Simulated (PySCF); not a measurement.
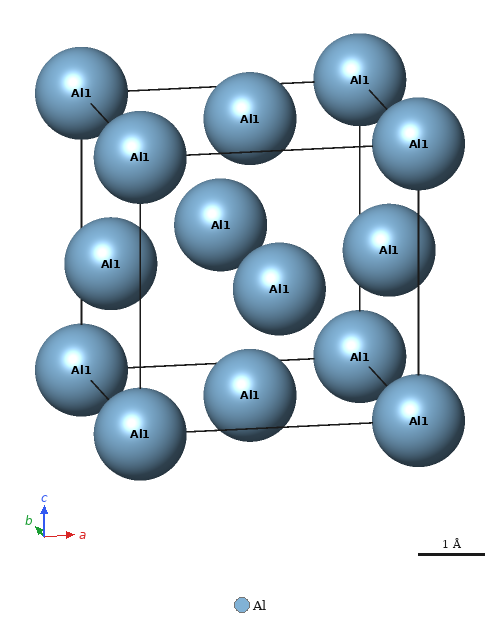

Fig. 1: The structure (spheres-only view of the cell 4 times as large as that of the calculation, set on its symmetry axes, seen slightly off an axis; atoms are numbered from 1 in the order of the input). An atom can appear more than once, as a periodic image.

## Run report: Al, density-of-states run

- system: Al (1 atom in the cell)
- method: Kohn-Sham DFT of a periodic cell in Gaussian orbitals, PBE, DZVP-MOLOPT-SR/GTH-PBE, no spin polarisation (PySCF 2.14.0)

The structure derives from an entry of the Crystallography Open Database. Its volume is 1.25 times that of the source entry. It belongs to a series of runs on one base structure; here: volume = 1.25.

Output
```
UserWarning: Electron number 3 and spin 0 are not consistent in cell

  warnings.warn('Electron number %d and spin %d are not consistent '
Discarded 0 diffused primitive functions, 0 contracted functions

PySCF version 2.14.0

[INPUT] verbose = 4
[INPUT] num. atoms = 1
[INPUT] num. electrons = 3
[INPUT] charge = 0
[INPUT] spin (= nelec alpha-beta = 2S) = 0
[INPUT] symmetry False subgroup None
[INPUT] Mole.unit = angstrom
[INPUT] Symbol           X                Y                Z      unit          X                Y                Z       unit  Magmom
[INPUT]  1 Al     0.000000000000   0.000000000000   0.000000000000 AA    0.000000000000   0.000000000000   0.000000000000 Bohr   0.0

nuclear repulsion = -2.50278408375012
number of shells = 3
number of NR pGTOs = 36
number of NR cGTOs = 13
basis = DZVP-MOLOPT-SR-GTH-q3
ecp = {}
lattice vectors  a1 [0.000000000, 4.121785708, 4.121785708]
                 a2 [4.121785708, 0.000000000, 4.121785708]
                 a3 [4.121785708, 4.121785708, 0.000000000]
dimension = 3
low_dim_ft_type = None
Cell volume = 140.051
exp_to_discard = 0.02
rcut = 27.229878652853927 (nimgs = [6 6 6])
precision = 1e-08
pseudo = GTH-PBE-q3
ke_cutoff = 50
    = [21 21 21] mesh (9261 PWs)
Create scanner for <class 'pyscf.pbc.scf.smearing.SmearingKRKS'>
Set new lattice vectors
[[0.         2.18115506 2.18115506]
 [2.18115506 0.         2.18115506]
 [2.18115506 2.18115506 0.        ]]
New geometry
   1 Al     0.000000000000   0.000000000000   0.000000000000 AA    0.000000000000   0.000000000000   0.000000000000 Bohr
Discarded 0 diffused primitive functions, 0 contracted functions

******** <class 'pyscf.scf.hf.SmearingKRKS_Scanner'> ********
method = SmearingKRKS_Scanner
initial guess = minao
damping factor = 0
level_shift factor = 0
DIIS = <class 'pyscf.scf.diis.CDIIS'>
diis_start_cycle = 1
diis_space = 8
diis_damp = 0
SCF conv_tol = 1e-07
SCF conv_tol_grad = None
SCF max_cycles = 60
direct_scf = True
direct_scf_tol = 1e-13

******** PBC SCF flags ********
N kpts = 1728
Exchange divergence treatment (exxdiv) = ewald
    madelung (= occupied orbital energy shift) = 0.046347853402781566
    Total energy shift due to Ewald probe charge = -1/2 * Nelec*madelung = -0.0695217801042
Smearing method = fermi
DF object = <pyscf.pbc.df.fft.FFTDF object>
XC functionals = pbe
small_rho_cutoff = 0
Uniform grid, mesh = [21 21 21]
Set gradient conv threshold to 0.000316228
nelec by numeric integration = 3.0000000000000004
init E= -2.01893581503282
    sigma = 0.00183747  Optimized mu = 0.21200607421  entropy = 0.10051589504
nelec by numeric integration = 2.9999999999999867
    Total E(T) = -2.06501797476387  Free energy = -2.06520266970553  E0 = -2.0651103222347
cycle= 1 E= -2.06501797476387  delta_E= -0.0461  |g|= 0.326  |ddm|=   70
    sigma = 0.00183747  Optimized mu = 0.208041969624  entropy = 0.103028132224
nelec by numeric integration = 2.9999999999999867
    Total E(T) = -2.0650401102797  Free energy = -2.06522942138181  E0 = -2.06513476583076
cycle= 2 E= -2.0650401102797  delta_E= -2.21e-05  |g|= 0.00787  |ddm|= 2.63
    sigma = 0.00183747  Optimized mu = 0.208071875842  entropy = 0.102930753091
nelec by numeric integration = 2.9999999999999885
    Total E(T) = -2.06504031201047  Free energy = -2.06522944418135  E0 = -2.06513487809591
cycle= 3 E= -2.06504031201047  delta_E= -2.02e-07  |g|= 0.000295  |ddm|= 0.0438
    sigma = 0.00183747  Optimized mu = 0.20806991357  entropy = 0.102935392314
nelec by numeric integration = 2.9999999999999876
    Total E(T) = -2.06504030351641  Free energy = -2.06522944421172  E0 = -2.06513487386406
cycle= 4 E= -2.06504030351641  delta_E= 8.49e-09  |g|= 1.7e-07  |ddm|= 0.00294
    sigma = 0.00183747  Optimized mu = 0.208069911792  entropy = 0.102935392856
```

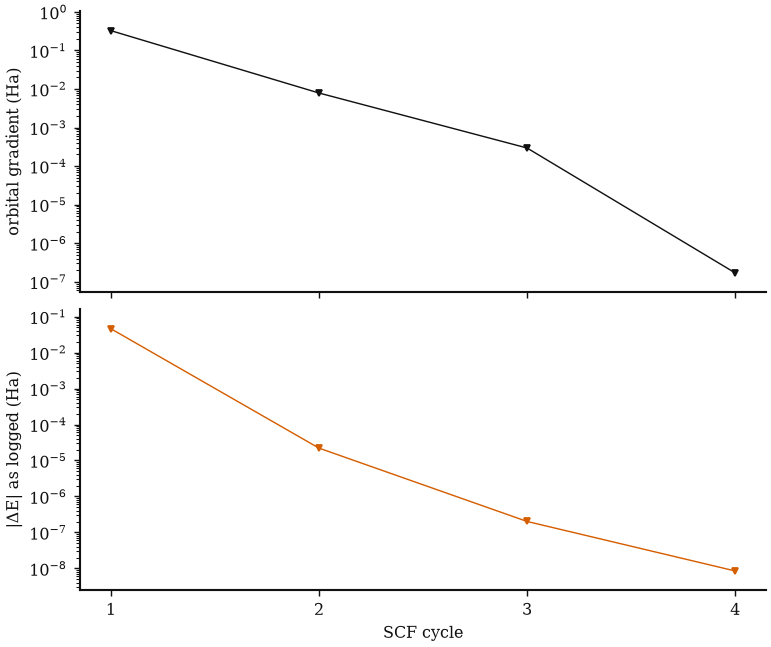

Fig. 2: Convergence of the self-consistent field: orbital gradient and size of the energy change against the SCF cycle. The residual falls at every step.

```
nelec by numeric integration = 2.9999999999999876
    Total E(T) = -2.06504030351543  Free energy = -2.06522944421174  E0 = -2.06513487386358
Extra cycle  E= -2.06504030351543  delta_E= 9.8e-13  |g|= 1.24e-09  |ddm|= 4.51e-07
converged SCF energy = -2.06504030351543
ASE energy = -56.19260885 eV
levels (eV)
k  0.0000  0.0000  0.0000   -3.811 17.610 17.610 17.610 17.854 17.854 17.854
k -0.0000 -0.0000  0.0833   -3.657 14.898 16.649 16.649 18.961 18.961 19.561
k -0.0000 -0.0000  0.1667   -3.182 11.763 15.872 15.872 19.709 19.709 20.436
k -0.0000 -0.0000  0.2500   -2.386 8.858 15.402 15.402 19.268 19.268 20.658
k -0.0000 -0.0000  0.3333   -1.273 6.247 15.216 15.216 18.334 18.334 20.554
k -0.0000 -0.0000  0.4167   0.149 3.928 15.252 15.252 17.493 17.493 20.386
k -0.0000 -0.0000  0.5000   1.711 2.067 15.327 15.327 17.129 17.129 20.313
k  0.0000  0.0000  0.5833   0.149 3.928 15.252 15.252 17.493 17.493 20.386
k -0.0000 -0.0000  0.6667   -1.273 6.247 15.216 15.216 18.334 18.334 20.554
k -0.0000 -0.0000  0.7500   -2.386 8.858 15.402 15.402 19.268 19.268 20.658
k -0.0000 -0.0000  0.8333   -3.182 11.763 15.872 15.872 19.709 19.709 20.436
k -0.0000 -0.0000  0.9167   -3.657 14.898 16.649 16.649 18.961 18.961 19.561
k  0.0000  0.0833 -0.0000   -3.657 14.898 16.649 16.649 18.961 18.961 19.561
k  0.0000  0.0833  0.0833   -3.607 15.480 15.480 17.096 17.216 20.111 20.111
k -0.0000  0.0833  0.1667   -3.241 12.906 14.619 16.415 17.859 20.910 21.058
k -0.0000  0.0833  0.2500   -2.551 9.923 14.073 15.724 18.003 20.829 20.943
k -0.0000  0.0833  0.3333   -1.541 7.217 13.829 15.111 17.305 20.120 20.965
k -0.0000  0.0833  0.4167   -0.220 4.804 13.881 14.415 16.884 19.219 20.968
k -0.0000  0.0833  0.5000   1.393 2.695 13.702 14.223 17.047 18.484 20.945
k -0.0000  0.0833  0.5833   0.828 3.360 13.175 14.827 17.662 18.055 20.967
k -0.0000  0.0833  0.6667   -0.693 5.576 12.924 15.592 18.062 18.581 21.033
k -0.0000  0.0833  0.7500   -1.910 8.085 12.972 16.325 18.554 19.629 21.056
k -0.0000  0.0833  0.8333   -2.813 10.880 13.328 16.995 18.997 20.482 20.854
k -0.0000  0.0833  0.9167   -3.395 13.809 14.104 17.593 18.392 20.184 20.469
k  0.0000  0.1667 -0.0000   -3.182 11.763 15.872 15.872 19.709 19.709 20.436
k  0.0000  0.1667  0.0833   -3.241 12.906 14.619 16.415 17.859 20.910 21.058
k  0.0000  0.1667  0.1667   -2.984 13.669 13.669 15.596 15.690 19.504 22.448
k -0.0000  0.1667  0.2500   -2.400 11.268 13.030 14.571 16.042 18.857 22.882
k -0.0000  0.1667  0.3333   -1.494 8.482 12.691 13.387 15.943 19.720 22.245
k -0.0000  0.1667  0.4167   -0.274 5.981 12.213 12.645 15.795 21.019 21.386
k -0.0000  0.1667  0.5000   1.248 3.771 11.250 12.894 16.040 20.611 21.941
k -0.0000  0.1667  0.5833   1.815 3.106 10.577 13.438 16.686 20.062 22.303
k -0.0000  0.1667  0.6667   0.203 5.208 10.216 14.277 17.664 19.825 22.330
k -0.0000  0.1667  0.7500   -1.116 7.593 10.181 15.366 18.836 19.966 22.106
k -0.0000  0.1667  0.8333   -2.123 9.997 10.721 16.506 19.950 20.000 20.953
k -0.0000  0.1667  0.9167   -2.813 10.880 13.328 16.995 18.997 20.482 20.854
k  0.0000  0.2500 -0.0000   -2.386 8.858 15.402 15.402 19.268 19.268 20.658
k  0.0000  0.2500  0.0833   -2.551 9.923 14.073 15.724 18.003 20.829 20.943
k  0.0000  0.2500  0.1667   -2.400 11.268 13.030 14.571 16.042 18.857 22.882
k  0.0000  0.2500  0.2500   -1.924 12.297 12.297 12.993 14.003 17.271 24.749
Mulliken charges [-0.]
   -9.30    0.0000
   -8.80    0.0000
   -8.30    0.0000
   -7.80    0.0000
   -7.30    0.0000
   -6.80    0.0000
   -6.30    0.0000
   -5.80    0.0000
   -5.30    0.0000
   -4.80    0.0000
   -4.30    0.0000
   -3.80    0.0278
   -3.30    0.1228
   -2.80    0.1776
   -2.30    0.1337
   -1.80    0.2391
   -1.30    0.1740
   -0.80    0.3450
   -0.30    0.2399
    0.20    0.3230
    0.70    0.3667
    1.20    0.2386
    1.70    0.4850
    2.20    0.3344
    2.70    0.2706
    3.20    0.5105
    3.70    0.3967
    4.20    0.4637
    4.70    0.2987
    5.20    0.6364
    5.70    0.4751
    6.20    0.3517
    6.70    0.6813
    7.20    0.4465
    7.70    0.5223
    8.20    0.5479
    8.70    0.4538
    9.20    0.7094
    9.70    0.5454
   10.20    0.5174
   10.70    0.5941
   11.20    0.4827
   11.70    0.8877
   12.20    0.3255
   12.70    0.5541
   13.20    0.5473
   13.70    0.3721
   14.20    0.6338
   14.70    0.3421
   15.20    0.5633
   15.70    0.5406
```

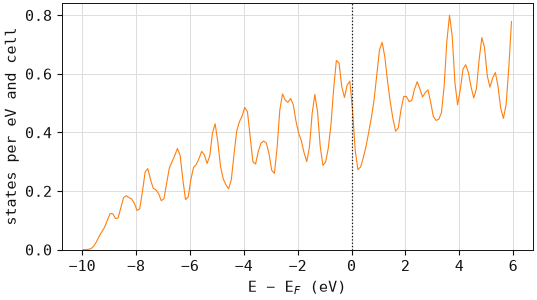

Fig. 3: Density of states from the levels on the mesh of the run, whose fine structure reflects that mesh, with energies from the Fermi level of the run. At the top of the window the curve may fall because the computed bands end.

This output came from the following input.

The input
```python
import json
import numpy as np
from pyscf.pbc import gto, scf, dft, df
from pyscf.pbc.tools import pyscf_ase
import spglib
from ase import Atoms
from ase.io import read

conv = read('Al.cif')
a, x, z = spglib.find_primitive((conv.cell[:], conv.get_scaled_positions(), conv.numbers), symprec=1e-4)
atoms = Atoms(z, cell=a, scaled_positions=x, pbc=True)
cell = pyscf_ase.cell_from_ase(atoms)
cell.basis = 'DZVP-MOLOPT-SR-GTH-q3'
cell.pseudo = 'GTH-PBE-q3'
cell.ke_cutoff = 50  # hartree
cell.exp_to_discard = 0.02
cell.precision = 1e-08
cell.max_memory = 5880  # MB
cell.verbose = 4
cell.build()

res = {}
kpts = cell.make_kpts([12, 12, 12])
mf = dft.KRKS(cell, kpts, xc='pbe')
mf = mf.multigrid_numint()
mf = mf.smearing(sigma=0.00183747, method='fermi')  # hartree
mf.conv_tol = 1e-07
mf.max_cycle = 60

atoms.calc = pyscf_ase.PySCF(method=mf)
print('ASE energy = %.8f eV' % atoms.get_potential_energy())
mf = atoms.calc.method_scan
res.update(converged=bool(mf.converged), e_tot=mf.e_tot, nelec=cell.nelectron, nao=cell.nao, mesh=list(map(int, cell.mesh)), a=cell.lattice_vectors().tolist(), coords=cell.atom_coords().tolist(),
           mo_energy=[np.real(x).tolist() for x in mf.mo_energy], mo_occ=[np.real(x).tolist() for x in mf.mo_occ])
res.update(e_free=mf.e_free, e_zero=mf.e_zero)
res.update(kpts=cell.get_scaled_kpts(kpts).tolist())
res['parts'] = {k: float(np.real(v)) for k, v in mf.scf_summary.items() if np.isscalar(v)}
json.dump(res, open('results.json', 'w'))
if not mf.converged:
    raise SystemExit('SCF not converged')

print('levels (eV)')
for i, kp in enumerate(res['kpts'][:40]):
    print('k %7.4f %7.4f %7.4f  ' % tuple(kp), ' '.join('%.3f' % (x * 27.211386) for x in res['mo_energy'][i][:7]))

# Mulliken populations
dm, s = np.asarray(mf.make_rdm1()), np.asarray(mf.get_ovlp())
sites = cell.aoslice_by_atom()[:, 2:]
tot = np.einsum('kij,kji->i', dm, s).real / len(kpts)
res['mulliken'] = [cell.atom_charge(i) - tot[a0:a1].sum() for i, (a0, a1) in enumerate(sites)]
print('Mulliken charges', np.round(res['mulliken'], 5))

# density of states, Gaussians of 0.15 eV
e = np.asarray(mf.mo_energy).real.reshape(1, -1) * 27.211386
ef = mf.get_fermi()
ef = np.max(ef) * 27.211386
x = np.arange(-15, 10.01, 0.1) + round(ef, 1)
dos = np.exp(-((x[:, None, None] - e) / 0.15) ** 2 / 2).sum(-1).T / (0.15 * np.sqrt(2 * np.pi) * len(kpts)) * 2
res.update(dos_e=x.tolist(), dos=dos.tolist())
for a, b in zip(x[::5], dos.T[::5]):
    print('%8.2f' % a, ' '.join('%9.4f' % y for y in b))
res['done'] = True
json.dump(res, open('results.json', 'w'))
```

File Al.cif
```
data_Al
_cell_length_a 4.36231013
_cell_length_b 4.36231013
_cell_length_c 4.36231013
_cell_angle_alpha 90.00000000
_cell_angle_beta 90.00000000
_cell_angle_gamma 90.00000000
_space_group_name_H-M_alt 'Fm-3m'
_space_group_name_Hall '-F 4 2 3'
_space_group_IT_number 225
loop_
_space_group_symop_operation_xyz
'x,y,z'
'-x,-y,-z'
'-y,x,z'
'y,-x,-z'
'-x,-y,z'
'x,y,-z'
'y,-x,z'
'-y,x,-z'
'x,-y,-z'
'-x,y,z'
'-y,-x,-z'
'y,x,z'
'-x,y,-z'
'x,-y,z'
'y,x,-z'
'-y,-x,z'
'z,x,y'
'-z,-x,-y'
'z,-y,x'
'-z,y,-x'
'z,-x,-y'
'-z,x,y'
'z,y,-x'
'-z,-y,x'
'-z,x,-y'
'z,-x,y'
'-z,-y,-x'
'z,y,x'
'-z,-x,y'
'z,x,-y'
'-z,y,x'
'z,-y,-x'
'y,z,x'
'-y,-z,-x'
'x,z,-y'
'-x,-z,y'
'-y,z,-x'
'y,-z,x'
'-x,z,y'
'x,-z,-y'
'-y,-z,x'
'y,z,-x'
'-x,-z,-y'
'x,z,y'
'y,-z,-x'
'-y,z,x'
'x,-z,y'
'-x,z,-y'
'x,y+1/2,z+1/2'
'-x,-y+1/2,-z+1/2'
'-y,x+1/2,z+1/2'
'y,-x+1/2,-z+1/2'
'-x,-y+1/2,z+1/2'
'x,y+1/2,-z+1/2'
'y,-x+1/2,z+1/2'
'-y,x+1/2,-z+1/2'
'x,-y+1/2,-z+1/2'
'-x,y+1/2,z+1/2'
'-y,-x+1/2,-z+1/2'
'y,x+1/2,z+1/2'
'-x,y+1/2,-z+1/2'
'x,-y+1/2,z+1/2'
'y,x+1/2,-z+1/2'
'-y,-x+1/2,z+1/2'
'z,x+1/2,y+1/2'
'-z,-x+1/2,-y+1/2'
'z,-y+1/2,x+1/2'
'-z,y+1/2,-x+1/2'
'z,-x+1/2,-y+1/2'
'-z,x+1/2,y+1/2'
'z,y+1/2,-x+1/2'
'-z,-y+1/2,x+1/2'
'-z,x+1/2,-y+1/2'
'z,-x+1/2,y+1/2'
'-z,-y+1/2,-x+1/2'
'z,y+1/2,x+1/2'
'-z,-x+1/2,y+1/2'
'z,x+1/2,-y+1/2'
'-z,y+1/2,x+1/2'
'z,-y+1/2,-x+1/2'
'y,z+1/2,x+1/2'
'-y,-z+1/2,-x+1/2'
'x,z+1/2,-y+1/2'
'-x,-z+1/2,y+1/2'
'-y,z+1/2,-x+1/2'
'y,-z+1/2,x+1/2'
'-x,z+1/2,y+1/2'
'x,-z+1/2,-y+1/2'
'-y,-z+1/2,x+1/2'
'y,z+1/2,-x+1/2'
'-x,-z+1/2,-y+1/2'
'x,z+1/2,y+1/2'
'y,-z+1/2,-x+1/2'
'-y,z+1/2,x+1/2'
'x,-z+1/2,y+1/2'
'-x,z+1/2,-y+1/2'
'x+1/2,y,z+1/2'
'-x+1/2,-y,-z+1/2'
'-y+1/2,x,z+1/2'
'y+1/2,-x,-z+1/2'
'-x+1/2,-y,z+1/2'
'x+1/2,y,-z+1/2'
'y+1/2,-x,z+1/2'
'-y+1/2,x,-z+1/2'
'x+1/2,-y,-z+1/2'
'-x+1/2,y,z+1/2'
'-y+1/2,-x,-z+1/2'
'y+1/2,x,z+1/2'
'-x+1/2,y,-z+1/2'
'x+1/2,-y,z+1/2'
'y+1/2,x,-z+1/2'
'-y+1/2,-x,z+1/2'
'z+1/2,x,y+1/2'
'-z+1/2,-x,-y+1/2'
'z+1/2,-y,x+1/2'
'-z+1/2,y,-x+1/2'
'z+1/2,-x,-y+1/2'
'-z+1/2,x,y+1/2'
'z+1/2,y,-x+1/2'
'-z+1/2,-y,x+1/2'
'-z+1/2,x,-y+1/2'
'z+1/2,-x,y+1/2'
'-z+1/2,-y,-x+1/2'
'z+1/2,y,x+1/2'
'-z+1/2,-x,y+1/2'
'z+1/2,x,-y+1/2'
'-z+1/2,y,x+1/2'
'z+1/2,-y,-x+1/2'
'y+1/2,z,x+1/2'
'-y+1/2,-z,-x+1/2'
'x+1/2,z,-y+1/2'
'-x+1/2,-z,y+1/2'
'-y+1/2,z,-x+1/2'
'y+1/2,-z,x+1/2'
'-x+1/2,z,y+1/2'
'x+1/2,-z,-y+1/2'
'-y+1/2,-z,x+1/2'
'y+1/2,z,-x+1/2'
'-x+1/2,-z,-y+1/2'
'x+1/2,z,y+1/2'
'y+1/2,-z,-x+1/2'
'-y+1/2,z,x+1/2'
'x+1/2,-z,y+1/2'
'-x+1/2,z,-y+1/2'
'x+1/2,y+1/2,z'
'-x+1/2,-y+1/2,-z'
'-y+1/2,x+1/2,z'
'y+1/2,-x+1/2,-z'
'-x+1/2,-y+1/2,z'
'x+1/2,y+1/2,-z'
'y+1/2,-x+1/2,z'
'-y+1/2,x+1/2,-z'
'x+1/2,-y+1/2,-z'
'-x+1/2,y+1/2,z'
'-y+1/2,-x+1/2,-z'
'y+1/2,x+1/2,z'
'-x+1/2,y+1/2,-z'
'x+1/2,-y+1/2,z'
'y+1/2,x+1/2,-z'
'-y+1/2,-x+1/2,z'
'z+1/2,x+1/2,y'
'-z+1/2,-x+1/2,-y'
'z+1/2,-y+1/2,x'
'-z+1/2,y+1/2,-x'
'z+1/2,-x+1/2,-y'
'-z+1/2,x+1/2,y'
'z+1/2,y+1/2,-x'
'-z+1/2,-y+1/2,x'
'-z+1/2,x+1/2,-y'
'z+1/2,-x+1/2,y'
'-z+1/2,-y+1/2,-x'
'z+1/2,y+1/2,x'
'-z+1/2,-x+1/2,y'
'z+1/2,x+1/2,-y'
'-z+1/2,y+1/2,x'
'z+1/2,-y+1/2,-x'
'y+1/2,z+1/2,x'
'-y+1/2,-z+1/2,-x'
'x+1/2,z+1/2,-y'
'-x+1/2,-z+1/2,y'
'-y+1/2,z+1/2,-x'
'y+1/2,-z+1/2,x'
'-x+1/2,z+1/2,y'
'x+1/2,-z+1/2,-y'
'-y+1/2,-z+1/2,x'
'y+1/2,z+1/2,-x'
'-x+1/2,-z+1/2,-y'
'x+1/2,z+1/2,y'
'y+1/2,-z+1/2,-x'
'-y+1/2,z+1/2,x'
'x+1/2,-z+1/2,y'
'-x+1/2,z+1/2,-y'
loop_
_atom_site_label
_atom_site_type_symbol
_atom_site_symmetry_multiplicity
_atom_site_Wyckoff_symbol
_atom_site_fract_x
_atom_site_fract_y
_atom_site_fract_z
_atom_site_occupancy
Al1 Al 4 a 0.0000000000 0.0000000000 0.0000000000 1
```

Launched with:
```bash
OMP_NUM_THREADS=4 python -u run.py > log
```

Key numbers

```tsv
quantity	value
outcome	converged
space group (tolerance 0.01 Å)	Fm-3m (225)
electrons treated	3
free energy	−56.1978 eV
total energy	−56.1926 eV
Fermi energy	5.662 eV
gap on the k-point mesh	none (metallic)
hardware	4 threads of Intel Xeon @ 2.50GHz (Skylake/Cascade Lake), 32 GiB of memory available, shared host
wall time	2 min (CPU time 7 min)
peak memory	3.4 GiB
```
